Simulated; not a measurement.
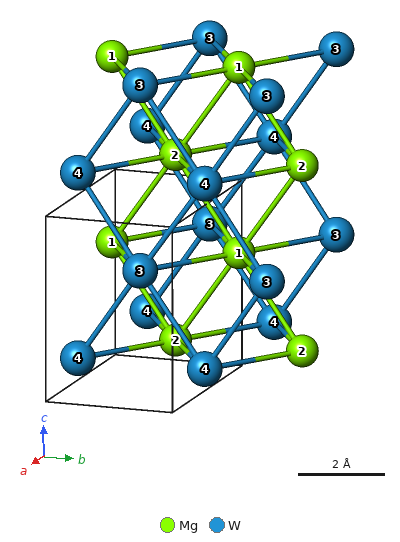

Figure 1. The structure as given in the input (ball-and-stick view of the cell of the calculation, repeated 1 × 2 × 2, seen slightly off an axis; atoms are numbered from 1 in the order of the input). An atom can appear more than once, as a periodic image.

**Run report: MgW, geometry relaxation (part 1 of 2)**

MgW (4 atoms in the cell), computed with DFT PBE, scalar-relativistic, plane waves, PAW, no spin polarisation.

The structure derives from an entry of the Crystallography Open Database. Figures and captions count atoms from 1; the log counts them from 0 in places.

Input:
```yaml
crystal:
  lattice:
    - [4.8550281588, 0.0, 0.0161581606]
    - [0.0, 3.15663872, 0.0]
    - [-0.0124133848, 0.0, 4.481282096]
  atoms:
    - { symbol: Mg, position: [0.5, 0.2499944815, 0.75] }
    - { symbol: Mg, position: [0.5, 0.7500055185, 0.25] }
    - { symbol: W, position: [0.0, 0.7455781046, 0.75] }
    - { symbol: W, position: [0.0, 0.2544218954, 0.25] }
basis:
  ecutwfc: 420
kpoints:
  mp_grid: { grid: [10, 14, 10] }
hamiltonian:
  xc: pbe
scf:
  occupations: { method: gaussian, width: 0.1 }
output:
  forces: true
  stress: true
  eigenvalues: true
relax:
  adjacent_minimum: "off"
  f_tol: 0.005
  max_steps: 80
  cell: { stress_tol: 0.05 }
```

Machine: 4 threads of Arm Neoverse V2, 24 GiB of memory available, shared host.

Launch command:
```bash
dft run input.yaml --threads 4 --pin off --max-ram 10240MiB --backend cpu --events-out ev --progress --plain --runs-dir out
```

The program's output:
```
Engine: dft, aarch64-unknown-linux-gnu
Pseudopotentials: kind: paw
Pseudopotential: Mg, paw, valence charge 10, recommended cutoff 420 eV (normal), Mg.paw
Pseudopotential: W, paw, valence charge 14, recommended cutoff 420 eV (normal), W.paw
Functional definition: PBE
  parameter kappa = 0.804
  parameter beta = 0.06672455060314922
  exchange = pbe_x(kappa = kappa, mu = beta*pi^2/3)
  correlation = pbe_c(beta = beta)
Crystal: 4 atoms, lattice volume = 68.679 Å³
Basis set: ecut = 420 eV, 1345 PW (Γ), exchange–correlation on 72×48×60 points (8 copies of the dense FFT grid, shifted against one another)
Bands: 29, of which v1, the nominal top of the filled ones, is band 24 counted from 1 (23 counted from 0)
Symmetry: 4 space group operations
Space group: P2/c (ITA 13), of the structure as read, at distance tolerance 4.1e-5 Å
k-points: 416 of 1400
Non-local potential: Mg, projectors of the file, l = 0: 3, l = 1: 2, l = 2: 1
Non-local potential: W, projectors of the file, l = 0: 3, l = 1: 2, l = 2: 2, l = 3: 1
PAW form: soft (Blöchl's): semilocal exchange-correlation on the pseudo side does not see the compensation charge
PAW one-centre angular grid: Mg, 110 points (default); XC on 64 Gauss nodes
PAW one-centre angular grid: W, 590 points (default); XC on 64 Gauss nodes
Initial density: superposition of atomic densities (neutral atoms: chi_scale 0, normalization atom), corrected by the library's trained network
Initial wavefunctions: pseudopotential atomic-orbital guess
Functional: x = pbe(κ = 0.804, μ = 0.2195149727645171), c = pbe(β = 0.06672455060314922)
SCF iter   1: F=—  HF=-24615.368104 eV  |F-HF|=—  |Δ(HF+E_count)|=         —  Δρ=6.55e-3  dr2=1.95e-2  ethr=1.77e-3  ⟨swp⟩=5.0  Hψ=47572  notcnv=0
preconditioner: auto → Kerker (q_TF=auto, 2.570 Å⁻¹)  [metal: Δε(μ)=0.004 eV  Ē_g=4.637 eV  σ=0.100 eV  W_gap=0.02  n_scr=18 (ndim 8)  ℏωp=17.9 eV  f_vac=0.000  D(μ)=2.88/eV (n_scr^D=24)]
SCF iter   2: F=—  HF=-24615.364389 eV  |F-HF|=—  |Δ(HF+E_count)|=   3.71e-3  Δρ=3.81e-3  dr2=7.11e-3  ethr=4.05e-5  ⟨swp⟩=1.1  Hψ=15563  notcnv=0
SCF iter   3: F=—  HF=-24615.362785 eV  |F-HF|=—  |Δ(HF+E_count)|=   1.60e-3  Δρ=4.56e-4  dr2=1.69e-4  ethr=1.48e-5  ⟨swp⟩=2.1  Hψ=15100  notcnv=0
SCF iter   4: F=—  HF=-24615.362763 eV  |F-HF|=—  |Δ(HF+E_count)|=   2.19e-5  Δρ=1.12e-4  dr2=7.95e-6  ethr=3.52e-7  ⟨swp⟩=2.5  Hψ=20309  notcnv=0
SCF iter   5: F=—  HF=-24615.362639 eV  |F-HF|=—  |Δ(HF+E_count)|=   1.24e-4  Δρ=3.62e-5  dr2=7.75e-7  ethr=1.66e-8  ⟨swp⟩=2.0  Hψ=21274  notcnv=0
SCF iter   6: F=-24615.362639 eV  HF=-24615.362639 eV  |F-HF|=2.30e-8  |Δ(HF+E_count)|=   9.33e-8  Δρ=6.64e-6  dr2=4.24e-8  ethr=2.08e-10  ⟨swp⟩=6.9  Hψ=47549  notcnv=0
SCF 1 converged in 6 iterations: F = -24615.362639 eV  dr2 = 4.24e-8
  greatest PAW one-centre occupation: 1.000 electrons in one spin orbital (limit 2), on the Mg atom at site 1 (counted from 0), in its partial waves of l = 0
relax step   1: F+E_penalty+E_count = -24615.36263888 eV  Δ(F+E_penalty+E_count) = +0.000e0 eV  max|allowed force component| = 1.312e-1 eV/Å  Δτ_max = 0.0000 Å  P = +0.186 GPa  Ω = 68.679 Å³  (6 SCF iters, dr2 threshold 1.00e-7 eV, accepted)
Crystal: 4 atoms, lattice volume = 68.868 Å³
Basis set: ecut = 420 eV, 1349 PW (Γ), exchange–correlation on 72×48×60 points (8 copies of the dense FFT grid, shifted against one another)
Initial density: handed on by an earlier stage of this run
Initial wavefunctions: those handed on with the density
iter 1 solved again at ethr=2.37e-5 eV; its pass at ethr=3.10e-3 eV (dr2=1.14e-2 eV) is discarded
SCF iter   1: F=—  HF=-24615.401224 eV  |F-HF|=—  |Δ(HF+E_count)|=         —  Δρ=5.86e-3  dr2=1.12e-2  ethr=2.37e-5  ⟨swp⟩=2.1  Hψ=59240  notcnv=0
preconditioner: auto → Kerker (q_TF=auto, 2.569 Å⁻¹)  [metal: Δε(μ)=0.006 eV  Ē_g=4.612 eV  σ=0.100 eV  W_gap=0.03  n_scr=18 (ndim 8)  ℏωp=17.9 eV  f_vac=0.000  D(μ)=2.35/eV (n_scr^D=18)]
SCF iter   2: F=—  HF=-24615.400319 eV  |F-HF|=—  |Δ(HF+E_count)|=   9.05e-4  Δρ=3.42e-3  dr2=3.97e-3  ethr=2.33e-5  ⟨swp⟩=1.0  Hψ=12064  notcnv=0
SCF iter   3: F=—  HF=-24615.399972 eV  |F-HF|=—  |Δ(HF+E_count)|=   3.47e-4  Δρ=3.05e-4  dr2=4.42e-5  ethr=8.28e-6  ⟨swp⟩=1.9  Hψ=13991  notcnv=0
SCF iter   4: F=—  HF=-24615.399886 eV  |F-HF|=—  |Δ(HF+E_count)|=   8.66e-5  Δρ=5.35e-5  dr2=1.60e-6  ethr=9.22e-8  ⟨swp⟩=2.2  Hψ=16245  notcnv=0
iter 5 did not close the SCF: its close was put off for the readings that it lacked (scf_convergence_deferred on its scf_iter line)
SCF iter   5: F=-24615.399885 eV  HF=-24615.399886 eV  |F-HF|=6.63e-8  |Δ(HF+E_count)|=   1.35e-7  Δρ=1.26e-5  dr2=1.34e-7  ethr=3.33e-9  ⟨swp⟩=2.5  Hψ=21456  notcnv=0
SCF iter   6: F=-24615.399885 eV  HF=-24615.399886 eV  |F-HF|=7.12e-9  |Δ(HF+E_count)|=   3.90e-8  Δρ=4.15e-6  dr2=1.13e-8  ethr=2.80e-10  ⟨swp⟩=2.5  Hψ=45047  notcnv=0
the search or the solves at the SCF's close seem to have found levels that the self-consistency loop had missed (the run counts 1). By its estimate they hold under 1e-12 electrons; where the run keeps them, the occupations were computed again with them
SCF 2 converged in 6 iterations: F = -24615.399885 eV  dr2 = 1.13e-8
relax step   2: F+E_penalty+E_count = -24615.39988550 eV  Δ(F+E_penalty+E_count) = -3.725e-2 eV  max|allowed force component| = 6.614e-2 eV/Å  Δτ_max = 0.0197 Å  P = -0.786 GPa  Ω = 68.868 Å³  energy of the carried Pulay correction = -3.722e-5 eV  (6 SCF iters, dr2 threshold 4.00e-7 eV, accepted)
Crystal: 4 atoms, lattice volume = 67.709 Å³
Basis set: ecut = 420 eV, 1307 PW (Γ), exchange–correlation on 72×48×60 points (8 copies of the dense FFT grid, shifted against one another)
iter 1 solved again at ethr=2.78e-5 eV; its pass at ethr=3.10e-3 eV (dr2=1.33e-2 eV) is discarded
SCF iter   1: F=—  HF=-24615.410987 eV  |F-HF|=—  |Δ(HF+E_count)|=         —  Δρ=6.49e-3  dr2=1.32e-2  ethr=2.78e-5  ⟨swp⟩=1.5  Hψ=63254  notcnv=0
preconditioner: auto → Kerker (q_TF=auto, 2.576 Å⁻¹)  [metal: Δε(μ)=0.010 eV  Ē_g=4.722 eV  σ=0.100 eV  W_gap=0.06  n_scr=18 (ndim 8)  ℏωp=18.1 eV  f_vac=0.000  D(μ)=1.79/eV (n_scr^D=10)]
SCF iter   2: F=—  HF=-24615.410629 eV  |F-HF|=—  |Δ(HF+E_count)|=   3.59e-4  Δρ=3.90e-3  dr2=5.22e-3  ethr=2.74e-5  ⟨swp⟩=1.0  Hψ=12064  notcnv=0
SCF iter   3: F=—  HF=-24615.410452 eV  |F-HF|=—  |Δ(HF+E_count)|=   1.77e-4  Δρ=3.11e-4  dr2=6.11e-5  ethr=1.09e-5  ⟨swp⟩=1.9  Hψ=12964  notcnv=0
SCF iter   4: F=—  HF=-24615.410453 eV  |F-HF|=—  |Δ(HF+E_count)|=   1.47e-6  Δρ=6.98e-5  dr2=4.12e-6  ethr=1.27e-7  ⟨swp⟩=2.1  Hψ=15733  notcnv=0
SCF iter   5: F=—  HF=-24615.410452 eV  |F-HF|=—  |Δ(HF+E_count)|=   1.27e-6  Δρ=1.94e-5  dr2=4.90e-7  ethr=8.58e-9  ⟨swp⟩=2.0  Hψ=21634  notcnv=0
SCF iter   6: F=-24615.410452 eV  HF=-24615.410452 eV  |F-HF|=8.47e-9  |Δ(HF+E_count)|=   1.31e-7  Δρ=5.73e-6  dr2=2.15e-8  ethr=8.33e-10  ⟨swp⟩=5.2  Hψ=43044  notcnv=0
SCF 3 converged in 6 iterations: F = -24615.410452 eV  dr2 = 2.15e-8
relax step   3: F+E_penalty+E_count = -24615.41045167 eV  Δ(F+E_penalty+E_count) = -1.057e-2 eV  max|allowed force component| = 1.284e-1 eV/Å  Δτ_max = 0.0022 Å  P = +1.676 GPa  Ω = 67.709 Å³  energy of the carried Pulay correction = +1.925e-4 eV  (6 SCF iters, dr2 threshold 4.00e-7 eV, accepted)
Crystal: 4 atoms, lattice volume = 68.884 Å³
Basis set: ecut = 420 eV, 1335 PW (Γ), exchange–correlation on 72×48×60 points (8 copies of the dense FFT grid, shifted against one another)
iter 1 solved again at ethr=5.31e-6 eV; its pass at ethr=3.10e-3 eV (dr2=2.55e-3 eV) is discarded
SCF iter   1: F=—  HF=-24615.421450 eV  |F-HF|=—  |Δ(HF+E_count)|=         —  Δρ=2.53e-3  dr2=2.55e-3  ethr=5.31e-6  ⟨swp⟩=1.5  Hψ=63563  notcnv=0
preconditioner: auto → Kerker (q_TF=auto, 2.569 Å⁻¹)  [metal: Δε(μ)=0.003 eV  Ē_g=4.642 eV  σ=0.100 eV  W_gap=0.02  n_scr=18 (ndim 8)  ℏωp=17.9 eV  f_vac=0.000  D(μ)=1.87/eV (n_scr^D=10)]
SCF iter   2: F=—  HF=-24615.421303 eV  |F-HF|=—  |Δ(HF+E_count)|=   1.47e-4  Δρ=1.51e-3  dr2=1.01e-3  ethr=5.31e-6  ⟨swp⟩=1.0  Hψ=12064  notcnv=0
SCF iter   3: F=—  HF=-24615.421217 eV  |F-HF|=—  |Δ(HF+E_count)|=   8.66e-5  Δρ=1.34e-4  dr2=1.55e-5  ethr=2.11e-6  ⟨swp⟩=2.0  Hψ=14834  notcnv=0
SCF iter   4: F=—  HF=-24615.421185 eV  |F-HF|=—  |Δ(HF+E_count)|=   3.15e-5  Δρ=5.07e-5  dr2=2.09e-6  ethr=3.24e-8  ⟨swp⟩=2.5  Hψ=19316  notcnv=0
iter 5 did not close the SCF: its close was put off for the readings that it lacked (scf_convergence_deferred on its scf_iter line)
SCF iter   5: F=-24615.421185 eV  HF=-24615.421185 eV  |F-HF|=7.75e-8  |Δ(HF+E_count)|=   5.29e-7  Δρ=1.07e-5  dr2=1.33e-7  ethr=4.36e-9  ⟨swp⟩=2.0  Hψ=15128  notcnv=0
SCF iter   6: F=-24615.421185 eV  HF=-24615.421185 eV  |F-HF|=6.80e-10  |Δ(HF+E_count)|=   3.59e-8  Δρ=2.44e-6  dr2=3.57e-9  ethr=2.77e-10  ⟨swp⟩=2.4  Hψ=43505  notcnv=0
the search or the solves at the SCF's close seem to have found levels that the self-consistency loop had missed (the run counts 1). By its estimate they hold under 1e-12 electrons; where the run keeps them, the occupations were computed again with them
SCF 4 converged in 6 iterations: F = -24615.421185 eV  dr2 = 3.57e-9
relax step   4: F+E_penalty+E_count = -24615.42118462 eV  Δ(F+E_penalty+E_count) = -1.073e-2 eV  max|allowed force component| = 3.275e-2 eV/Å  Δτ_max = 0.0103 Å  P = -0.875 GPa  Ω = 68.884 Å³  energy of the carried Pulay correction = -4.038e-5 eV  (6 SCF iters, dr2 threshold 4.00e-7 eV, accepted)
Crystal: 4 atoms, lattice volume = 68.375 Å³
iter 1 solved again at ethr=3.77e-7 eV; its pass at ethr=3.10e-3 eV (dr2=1.81e-4 eV) is discarded
SCF iter   1: F=—  HF=-24615.422979 eV  |F-HF|=—  |Δ(HF+E_count)|=         —  Δρ=4.92e-4  dr2=1.68e-4  ethr=3.77e-7  ⟨swp⟩=3.1  Hψ=57960  notcnv=0
preconditioner: auto → Kerker (q_TF=auto, 2.572 Å⁻¹)  [metal: Δε(μ)=0.004 eV  Ē_g=4.670 eV  σ=0.100 eV  W_gap=0.02  n_scr=18 (ndim 8)  ℏωp=18.0 eV  f_vac=0.000  D(μ)=1.85/eV (n_scr^D=10)]
SCF iter   2: F=—  HF=-24615.422917 eV  |F-HF|=—  |Δ(HF+E_count)|=   6.16e-5  Δρ=2.86e-4  dr2=5.45e-5  ethr=3.50e-7  ⟨swp⟩=1.6  Hψ=12635  notcnv=0
SCF iter   3: F=—  HF=-24615.422907 eV  |F-HF|=—  |Δ(HF+E_count)|=   1.06e-5  Δρ=4.72e-5  dr2=1.98e-6  ethr=1.14e-7  ⟨swp⟩=2.0  Hψ=15271  notcnv=0
iter 4 did not close the SCF: its close was put off for the readings that it lacked (scf_convergence_deferred on its scf_iter line)
SCF iter   4: F=-24615.422906 eV  HF=-24615.422906 eV  |F-HF|=4.61e-8  |Δ(HF+E_count)|=   4.85e-7  Δρ=1.28e-5  dr2=1.16e-7  ethr=4.12e-9  ⟨swp⟩=2.5  Hψ=19095  notcnv=0
iter 5 did not close the SCF: its close was put off for the readings that it lacked (scf_convergence_deferred on its scf_iter line)
SCF iter   5: F=-24615.422906 eV  HF=-24615.422906 eV  |F-HF|=3.01e-9  |Δ(HF+E_count)|=   3.29e-8  Δρ=3.28e-6  dr2=8.75e-9  ethr=2.42e-10  ⟨swp⟩=2.2  Hψ=18909  notcnv=0
SCF iter   6: F=-24615.422906 eV  HF=-24615.422906 eV  |F-HF|=6.18e-11  |Δ(HF+E_count)|=   1.86e-9  Δρ=6.27e-7  dr2=2.55e-10  ethr=1.82e-11  ⟨swp⟩=1.8  Hψ=34990  notcnv=0
SCF 5 converged in 6 iterations: F = -24615.422906 eV  dr2 = 2.55e-10
relax step   5: F+E_penalty+E_count = -24615.42290630 eV  Δ(F+E_penalty+E_count) = -1.722e-3 eV  max|allowed force component| = 5.252e-4 eV/Å  Δτ_max = 0.0023 Å  P = +0.089 GPa  Ω = 68.375 Å³  energy of the carried Pulay correction = +6.007e-5 eV  (6 SCF iters, dr2 threshold 4.00e-7 eV, accepted)
Crystal: 4 atoms, lattice volume = 68.426 Å³
iter 1 solved again at ethr=2.43e-9 eV; its pass at ethr=3.10e-3 eV (dr2=1.16e-6 eV) is discarded
SCF iter   1: F=—  HF=-24615.422950 eV  |F-HF|=—  |Δ(HF+E_count)|=         —  Δρ=3.61e-5  dr2=1.14e-6  ethr=2.43e-9  ⟨swp⟩=3.0  Hψ=58791  notcnv=0
preconditioner: auto → Kerker (q_TF=auto, 2.572 Å⁻¹)  [metal: Δε(μ)=0.002 eV  Ē_g=4.666 eV  σ=0.100 eV  W_gap=0.01  n_scr=18 (ndim 8)  ℏωp=18.0 eV  f_vac=0.000  D(μ)=1.85/eV (n_scr^D=10)]
SCF iter   2: F=—  HF=-24615.422920 eV  |F-HF|=—  |Δ(HF+E_count)|=   3.04e-5  Δρ=2.14e-5  dr2=3.86e-7  ethr=2.37e-9  ⟨swp⟩=2.0  Hψ=15221  notcnv=0
iter 3 did not close the SCF: its close was put off for the readings that it lacked (scf_convergence_deferred on its scf_iter line)
SCF iter   3: F=-24615.422920 eV  HF=-24615.422920 eV  |F-HF|=5.85e-9  |Δ(HF+E_count)|=   7.67e-8  Δρ=3.59e-6  dr2=1.11e-8  ethr=8.04e-10  ⟨swp⟩=2.0  Hψ=15331  notcnv=0
iter 4 did not close the SCF: its close was put off for the readings that it lacked (scf_convergence_deferred on its scf_iter line)
SCF iter   4: F=-24615.422920 eV  HF=-24615.422920 eV  |F-HF|=2.55e-10  |Δ(HF+E_count)|=   2.13e-9  Δρ=9.48e-7  dr2=6.61e-10  ethr=2.32e-11  ⟨swp⟩=2.0  Hψ=15573  notcnv=0
iter 5 did not close the SCF: its close was put off for the readings that it lacked (scf_convergence_deferred on its scf_iter line)
SCF iter   5: F=-24615.422920 eV  HF=-24615.422920 eV  |F-HF|=1.09e-11  |Δ(HF+E_count)|=  1.78e-10  Δρ=2.45e-7  dr2=3.94e-11  ethr=1.38e-12  ⟨swp⟩=2.1  Hψ=19083  notcnv=0
SCF iter   6: F=-24615.422920 eV  HF=-24615.422920 eV  |F-HF|=3.64e-12  |Δ(HF+E_count)|=  3.64e-12  Δρ=4.54e-8  dr2=1.23e-12  ethr=1.00e-12  ⟨swp⟩=1.0  Hψ=25808  notcnv=0
SCF 6 converged in 6 iterations: F = -24615.422920 eV  dr2 = 1.23e-12
```

Run time: the PBE cell relaxation behind this (4 atoms in its input) took 57 s of wall time on 4 threads of Arm Neoverse V2. The machine was shared, and the program was a development build.
